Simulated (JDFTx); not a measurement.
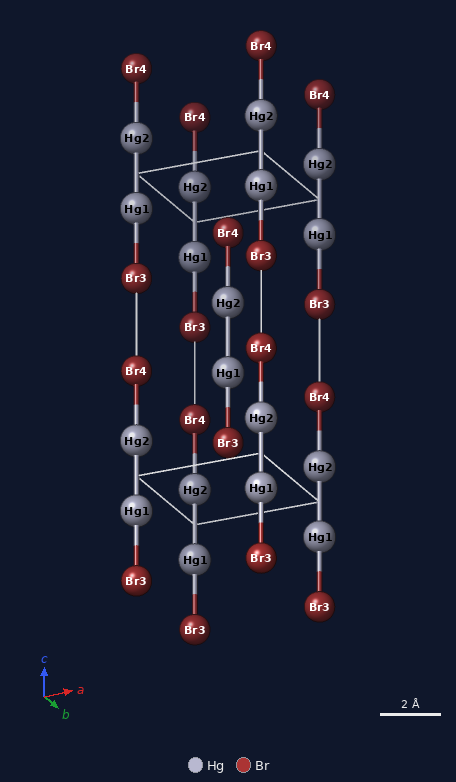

Fig. 1: The starting structure (ball-and-stick view of the cell 2 times as large as that of the calculation, set on its symmetry axes, seen at an oblique angle; atoms are numbered from 1 in the order of the input). An atom can appear more than once, as a periodic image.

# Geometry relaxation of HgBr (part 1 of 3)

- system: HgBr (I4/mmm, 4 atoms in the cell)
- method: Kohn-Sham DFT of a periodic cell, PBEsol, PseudoDojo-SR-PBEsol-0.4.1-standard, no spin polarisation (JDFTx 1.7.0 (patched build))

The structure derives from an entry of the Crystallography Open Database.

The input:
```
lattice \
   -4.4030618704     4.4030618704     4.4030618704 \
    4.4030618704    -4.4030618704     4.4030618704 \
   10.5068772529    10.5068772529   -10.5068772529
coords-type Cartesian
ion Hg     0.0000000000     0.0000000000    18.5761589832 1
ion Hg     0.0000000000     0.0000000000     2.4375955227 1
ion Br     0.0000000000     0.0000000000    13.7219816923 1
ion Br     0.0000000000     0.0000000000     7.2917728135 1

ion-species pseudo/Hg.upf
ion-species pseudo/Br.upf
elec-cutoff 33 264
elec-ex-corr gga-PBEsol
kpoint-folding 3 3 3
elec-smearing Fermi 0.0018374661
elec-n-bands 36
electronic-SCF nIterations 100 energyDiffThreshold 1e-09
electronic-minimize nIterations 30 energyDiffThreshold 1e-7
forces-output-coords Cartesian
lattice-minimize nIterations 40 energyDiffThreshold 1e-6

dump-name run.$VAR
dump End Ecomponents EigStats BandEigs Kpoints Forces Stress ElecDensity Dtot KEdensity
```

Hardware: 2 threads of Arm Neoverse V1, 24 GiB of memory available, shared host.

Run as:
```bash
jdftx -c 2 -i HgBr.in -o HgBr.out
```

Output:
```
*************** JDFTx 1.7.0 (patched build) ***************

Input parsed successfully to the following command list (including defaults):
[... the input with its defaults ...]

---------- Setting up symmetries ----------

Non-trivial transmission matrix:
[   1   0   0  ]
[   0   1   0  ]
[   1   1   1  ]
with reduced lattice vectors:
[      0.000000      8.806124      4.403062  ]
[      8.806124      0.000000      4.403062  ]
[      0.000000      0.000000    -10.506877  ]

Found 16 point-group symmetries of the bravais lattice
Found 16 space-group symmetries with basis
Applied RMS atom displacement 2.50004e-11 bohrs to make symmetries exact.

---------- Initializing the Grid ----------
R =
[     -4.40306      4.40306      4.40306  ]
[      4.40306     -4.40306      4.40306  ]
[      10.5069      10.5069     -10.5069  ]
unit cell volume = 814.785
G =
[ 1.47012e-17   0.713502   0.299003  ]
[   0.713502 1.47012e-17   0.299003  ]
[   0.713502   0.713502 -6.75569e-18  ]
Minimum fftbox size, Smin = [  92  92  92  ]
Chosen fftbox size, S = [  96  96  96  ]

---------- Initializing tighter grid for wavefunction operations ----------
R =
[     -4.40306      4.40306      4.40306  ]
[      4.40306     -4.40306      4.40306  ]
[      10.5069      10.5069     -10.5069  ]
unit cell volume = 814.785
G =
[ 1.47012e-17   0.713502   0.299003  ]
[   0.713502 1.47012e-17   0.299003  ]
[   0.713502   0.713502 -6.75569e-18  ]
Minimum fftbox size, Smin = [  64  64  64  ]
Chosen fftbox size, S = [  64  64  64  ]

---------- Exchange Correlation functional ----------
Initalized PBEsol GGA exchange.
Initalized PBEsol GGA correlation.

---------- Setting up pseudopotentials ----------
Width of ionic core gaussian charges (only for fluid interactions / plotting) set to 0

Reading pseudopotential file 'pseudo/Hg.upf':
  'Hg' pseudopotential, 'PBESOL' functional
  Generated using ONCVPSP code by D. R. Hamann
  20 valence electrons, 4 orbitals, 7 projectors, 1001 radial grid points, with lMax = 3
    5S    l: 0   occupation:  2.0   eigenvalue: -4.345523
    5P    l: 1   occupation:  6.0   eigenvalue: -2.445050
    5D    l: 2   occupation: 10.0   eigenvalue: -0.363070
    6S    l: 0   occupation:  2.0   eigenvalue: -0.252345
  Core radius for overlap checks: 1.57 bohrs.

Reading pseudopotential file 'pseudo/Br.upf':
  'Br' pseudopotential, 'PBESOL' functional
  Generated using ONCVPSP code by D. R. Hamann
  7 valence electrons, 2 orbitals, 6 projectors, 1001 radial grid points, with lMax = 2
    4S    l: 0   occupation:  2.0   eigenvalue: -0.739906
    4P    l: 1   occupation:  5.0   eigenvalue: -0.288675
  Core radius for overlap checks: 1.88 bohrs.

Initialized 2 species with 4 total atoms.

Folded 1 k-points by 3x3x3 to 27 k-points.

---------- Setting up k-points, bands, fillings ----------
Reduced to 6 k-points under symmetry.
Computing the number of bands and number of electrons
Calculating initial fillings.
nElectrons:  54.000000   nBands: 36   nStates: 6

----- Setting up reduced wavefunction bases (one per k-point) -----
average nbasis = 7381.815 , ideal nbasis = 7377.482

---------- Setting up ewald sum ----------
Optimum gaussian width for ewald sums = 3.017044 bohr.
Real space sum over 1573 unit cells with max indices [  5  5  6  ]
Reciprocal space sum over 4913 terms with max indices [  8  8  8  ]

---------- Allocating electronic variables ----------
Initializing wave functions:  linear combination of atomic orbitals
Note: number of bands (36) exceeds available atomic orbitals (28)
Hg pseudo-atom occupations:   s ( 2 2 )  p ( 6 )  d ( 10 )
Br pseudo-atom occupations:   s ( 2 )  p ( 5 )
	FillingsUpdate:  mu: +0.288618647  nElectrons: 54.000000
LCAOMinimize: Iter:   0  F: -339.2829298692518023  |grad|_K:  4.273e-03  alpha:  1.000e+00
	FillingsUpdate:  mu: +0.272108098  nElectrons: 54.000000
LCAOMinimize: Iter:   1  F: -339.3283197521893726  |grad|_K:  2.370e-04  alpha:  5.589e-01  linmin: -1.253e-01  cgtest:  5.622e-01
LCAOMinimize: Encountered beta<0, resetting CG.
[... 6 lines of inner loops ...]
LCAOMinimize: Iter:   4  F: -339.3284939695092248  |grad|_K:  1.945e-06  alpha:  6.753e-01  linmin: -5.257e-04  cgtest:  2.276e-03
	FillingsUpdate:  mu: +0.271295682  nElectrons: 54.000000
LCAOMinimize: Iter:   5  F: -339.3284939793788908  |grad|_K:  2.619e-07  alpha:  6.708e-01  linmin:  1.585e-04  cgtest: -4.120e-03
LCAOMinimize: Converged (|Delta F|<1.000000e-06 for 2 iters).

--------- Lattice Minimization ---------

-------- Electronic minimization -----------
Will mix electronic density at each iteration.
	FillingsUpdate:  mu: +0.271295682  nElectrons: 54.000000
	FillingsUpdate:  mu: +0.261785660  nElectrons: 54.000000
SCF: Cycle:  0   F: -339.406505327530965   dF: -7.801e-02   |Residual|: 1.504e-01   |deigs|: 1.112e-01
	FillingsUpdate:  mu: +0.251537897  nElectrons: 54.000000
SCF: Cycle:  1   F: -339.463821568430774   dF: -5.732e-02   |Residual|: 5.037e-02   |deigs|: 1.872e-02
	FillingsUpdate:  mu: +0.248603468  nElectrons: 54.000000
SCF: Cycle:  2   F: -339.469456800972068   dF: -5.635e-03   |Residual|: 1.639e-02   |deigs|: 5.219e-03
	FillingsUpdate:  mu: +0.248815154  nElectrons: 54.000000
SCF: Cycle:  3   F: -339.469571382780543   dF: -1.146e-04   |Residual|: 4.774e-03   |deigs|: 5.044e-04
	FillingsUpdate:  mu: +0.249034812  nElectrons: 54.000000
SCF: Cycle:  4   F: -339.469582651485950   dF: -1.127e-05   |Residual|: 1.185e-03   |deigs|: 6.145e-04
	FillingsUpdate:  mu: +0.249062800  nElectrons: 54.000000
SCF: Cycle:  5   F: -339.469584029849216   dF: -1.378e-06   |Residual|: 5.316e-04   |deigs|: 8.537e-05
	FillingsUpdate:  mu: +0.249058501  nElectrons: 54.000000
SCF: Cycle:  6   F: -339.469584363559534   dF: -3.337e-07   |Residual|: 1.239e-04   |deigs|: 3.787e-05
	FillingsUpdate:  mu: +0.249058843  nElectrons: 54.000000
SCF: Cycle:  7   F: -339.469584414545352   dF: -5.099e-08   |Residual|: 5.453e-05   |deigs|: 1.586e-05
	FillingsUpdate:  mu: +0.249057390  nElectrons: 54.000000
SCF: Cycle:  8   F: -339.469584431247426   dF: -1.670e-08   |Residual|: 2.061e-05   |deigs|: 1.349e-05
	FillingsUpdate:  mu: +0.249056381  nElectrons: 54.000000
SCF: Cycle:  9   F: -339.469584437010269   dF: -5.763e-09   |Residual|: 1.150e-05   |deigs|: 1.047e-05
	FillingsUpdate:  mu: +0.249055960  nElectrons: 54.000000
SCF: Cycle: 10   F: -339.469584439149969   dF: -2.140e-09   |Residual|: 5.041e-06   |deigs|: 7.102e-06
	FillingsUpdate:  mu: +0.249055932  nElectrons: 54.000000
SCF: Cycle: 11   F: -339.469584440063386   dF: -9.134e-10   |Residual|: 3.606e-06   |deigs|: 5.523e-06
	FillingsUpdate:  mu: +0.249055838  nElectrons: 54.000000
SCF: Cycle: 12   F: -339.469584440491360   dF: -4.280e-10   |Residual|: 1.267e-06   |deigs|: 4.730e-06
SCF: Converged (|Delta E|<1.000000e-09 for 2 iters).

Setting wave functions to eigenvectors of Hamiltonian
# Lattice vectors:
R =
[     -4.40306      4.40306      4.40306  ]
[      4.40306     -4.40306      4.40306  ]
[      10.5069      10.5069     -10.5069  ]
unit cell volume = 814.785

# Strain tensor in Cartesian coordinates:
[            0            0            0  ]
[            0            0            0  ]
[            0            0            0  ]

# Stress tensor in Cartesian coordinates [Eh/a0^3]:
[  1.09778e-05            0            0  ]
[            0  1.09778e-05            0  ]
[            0            0  1.97493e-05  ]

# Ionic positions in cartesian coordinates:
ion Hg   0.000000000000000  -0.000000000000000  18.576158983175002 1
ion Hg  -0.000000000000000   0.000000000000000   2.437595522675000 1
ion Br   0.000000000000000  -0.000000000000000  13.721981692325002 1
ion Br  -0.000000000000000   0.000000000000000   7.291772813525001 1

# Forces in Cartesian coordinates:
force Hg  -0.000000000000000  -0.000000000000000  -0.001074345907461 1
force Hg   0.000000000000002   0.000000000000001   0.001074345907461 1
force Br  -0.000000000000000   0.000000000000000   0.002193749518950 1
force Br  -0.000000000000001  -0.000000000000000  -0.002193749518950 1

# Energy components:
   Eewald =     -191.9705882842172855
       EH =      115.7808086436116213
     Eloc =     -343.6665224430785770
      Enl =       16.4531173757304856
      Exc =      -65.1001706142348411
 Exc_core =       25.1248092365766809
       KE =      103.9089616451693843
-------------------------------------
     Etot =     -339.4695844404425316
       TS =        0.0000000000488048
-------------------------------------
        F =     -339.4695844404913601

LatticeMinimize: Iter:   0  F: -339.469584440491360  |grad|_K:  4.091e-03

#--- Lowdin population analysis ---
# oxidation-state Hg +0.713 +0.713
# oxidation-state Br -0.548 -0.548

-------- Electronic minimization -----------
Will mix electronic density at each iteration.
	FillingsUpdate:  mu: +0.249055838  nElectrons: 54.000000
	FillingsUpdate:  mu: +0.249373435  nElectrons: 54.000000
SCF: Cycle:  0   F: -339.469599401723315   dF: -8.582e-07   |Residual|: 3.769e-04   |deigs|: 4.047e-06
	FillingsUpdate:  mu: +0.249373427  nElectrons: 54.000000
SCF: Cycle:  1   F: -339.469599834781320   dF: -4.331e-07   |Residual|: 1.584e-04   |deigs|: 5.380e-05
	FillingsUpdate:  mu: +0.249372384  nElectrons: 54.000000
SCF: Cycle:  2   F: -339.469599957245237   dF: -1.225e-07   |Residual|: 7.787e-05   |deigs|: 3.035e-05
	FillingsUpdate:  mu: +0.249373285  nElectrons: 54.000000
SCF: Cycle:  3   F: -339.469599962515986   dF: -5.271e-09   |Residual|: 3.171e-05   |deigs|: 1.055e-05
	FillingsUpdate:  mu: +0.249373724  nElectrons: 54.000000
SCF: Cycle:  4   F: -339.469599964371923   dF: -1.856e-09   |Residual|: 1.365e-05   |deigs|: 2.401e-06
	FillingsUpdate:  mu: +0.249373430  nElectrons: 54.000000
SCF: Cycle:  5   F: -339.469599964941949   dF: -5.700e-10   |Residual|: 6.348e-06   |deigs|: 2.587e-06
	FillingsUpdate:  mu: +0.249373132  nElectrons: 54.000000
SCF: Cycle:  6   F: -339.469599965104521   dF: -1.626e-10   |Residual|: 5.148e-06   |deigs|: 2.241e-06
SCF: Converged (|Delta E|<1.000000e-09 for 2 iters).

Setting wave functions to eigenvectors of Hamiltonian
# Lattice vectors:
R =
[     -4.40261      4.40261      4.40261  ]
[      4.40261     -4.40261      4.40261  ]
[      10.5049      10.5049     -10.5049  ]
unit cell volume = 814.468

# Strain tensor in Cartesian coordinates:
[ -0.000102533            0            0  ]
[            0 -0.000102533            0  ]
[            0            0 -0.000184459  ]

# Stress tensor in Cartesian coordinates [Eh/a0^3]:
[  1.05225e-05            0            0  ]
[            0  1.05225e-05            0  ]
[            0            0  1.76472e-05  ]

# Ionic positions in cartesian coordinates:
ion Hg  -0.000000000000000   0.000000000000000  18.571658295812238 1
ion Hg  -0.000000000000000  -0.000000000000000   2.438220033987912 1
ion Br   0.000000000000000  -0.000000000000000  13.721643894226563 1
ion Br  -0.000000000000000   0.000000000000000   7.288234435573586 1

# Forces in Cartesian coordinates:
force Hg   0.000000000000001   0.000000000000001  -0.000669636075552 1
force Hg  -0.000000000000000   0.000000000000002   0.000669636075553 1
force Br   0.000000000000000  -0.000000000000000   0.001917287587707 1
force Br  -0.000000000000000   0.000000000000000  -0.001917287587707 1

# Energy components:
   Eewald =     -191.9921786012788516
       EH =      115.7679035884332279
     Eloc =     -343.6326606461399820
      Enl =       16.4534857043727101
      Exc =      -65.1007800390308091
 Exc_core =       25.1248092301233577
       KE =      103.9098207984617801
-------------------------------------
     Etot =     -339.4695999650585350
       TS =        0.0000000000459582
-------------------------------------
        F =     -339.4695999651045213

LatticeMinimize: Iter:   1  F: -339.469599965104521  |grad|_K:  3.507e-03  alpha:  1.000e+00  linmin: -2.165e-01

#--- Lowdin population analysis ---
# oxidation-state Hg +0.713 +0.713
# oxidation-state Br -0.548 -0.548

-------- Electronic minimization -----------
Will mix electronic density at each iteration.
	FillingsUpdate:  mu: +0.249373132  nElectrons: 54.000000
	FillingsUpdate:  mu: +0.251629323  nElectrons: 54.000000
SCF: Cycle:  0   F: -339.469647121565743   dF: -2.680e-05   |Residual|: 1.940e-03   |deigs|: 1.084e-05
	FillingsUpdate:  mu: +0.251604546  nElectrons: 54.000000
SCF: Cycle:  1   F: -339.469653976215625   dF: -6.855e-06   |Residual|: 6.193e-04   |deigs|: 3.722e-04
	FillingsUpdate:  mu: +0.251593872  nElectrons: 54.000000
SCF: Cycle:  2   F: -339.469654804574759   dF: -8.284e-07   |Residual|: 2.508e-04   |deigs|: 1.183e-04
	FillingsUpdate:  mu: +0.251595755  nElectrons: 54.000000
SCF: Cycle:  3   F: -339.469654847250411   dF: -4.268e-08   |Residual|: 7.007e-05   |deigs|: 3.661e-05
	FillingsUpdate:  mu: +0.251594757  nElectrons: 54.000000
SCF: Cycle:  4   F: -339.469654861189497   dF: -1.394e-08   |Residual|: 2.873e-05   |deigs|: 1.362e-05
	FillingsUpdate:  mu: +0.251593953  nElectrons: 54.000000
SCF: Cycle:  5   F: -339.469654863084202   dF: -1.895e-09   |Residual|: 2.219e-05   |deigs|: 6.246e-06
	FillingsUpdate:  mu: +0.251594403  nElectrons: 54.000000
SCF: Cycle:  6   F: -339.469654863810547   dF: -7.263e-10   |Residual|: 8.196e-06   |deigs|: 3.418e-06
	FillingsUpdate:  mu: +0.251594975  nElectrons: 54.000000
SCF: Cycle:  7   F: -339.469654863975791   dF: -1.652e-10   |Residual|: 6.340e-06   |deigs|: 2.954e-06
SCF: Converged (|Delta E|<1.000000e-09 for 2 iters).

Setting wave functions to eigenvectors of Hamiltonian
# Lattice vectors:
R =
[     -4.39882      4.39882      4.39882  ]
[      4.39882     -4.39882      4.39882  ]
[      10.4917      10.4917     -10.4917  ]
unit cell volume = 812.041

# Strain tensor in Cartesian coordinates:
[ -0.000963134            0            0  ]
[            0 -0.000963134            0  ]
[            0            0  -0.00144611  ]

# Stress tensor in Cartesian coordinates [Eh/a0^3]:
[  7.14021e-06            0            0  ]
[            0  7.14021e-06            0  ]
[            0            0 -6.55664e-07  ]

# Ionic positions in cartesian coordinates:
ion Hg  -0.000000000000000   0.000000000000000  18.547809811943196 1
ion Hg  -0.000000000000000  -0.000000000000000   2.435556536214234 1
ion Br   0.000000000000000  -0.000000000000000  13.718309404281392 1
ion Br  -0.000000000000000  -0.000000000000000   7.265056943876038 1

# Forces in Cartesian coordinates:
force Hg  -0.000000000000001  -0.000000000000001   0.000198181399850 1
force Hg  -0.000000000000002  -0.000000000000001  -0.000198181399850 1
force Br   0.000000000000000   0.000000000000000   0.000461590225764 1
force Br  -0.000000000000000  -0.000000000000000  -0.000461590225764 1

# Energy components:
   Eewald =     -192.0990906977011150
       EH =      115.7228924811583823
     Eloc =     -343.4848454906364736
      Enl =       16.4560417473407838
      Exc =      -65.1049955836806475
 Exc_core =       25.1248092345698453
       KE =      103.9155334450036037
-------------------------------------
     Etot =     -339.4696548639456068
       TS =        0.0000000000302073
-------------------------------------
        F =     -339.4696548639757907

LatticeMinimize: Iter:   2  F: -339.469654863975791  |grad|_K:  1.131e-03  alpha:  1.000e+00  linmin: -1.346e-01

#--- Lowdin population analysis ---
# oxidation-state Hg +0.714 +0.714
# oxidation-state Br -0.548 -0.548
```
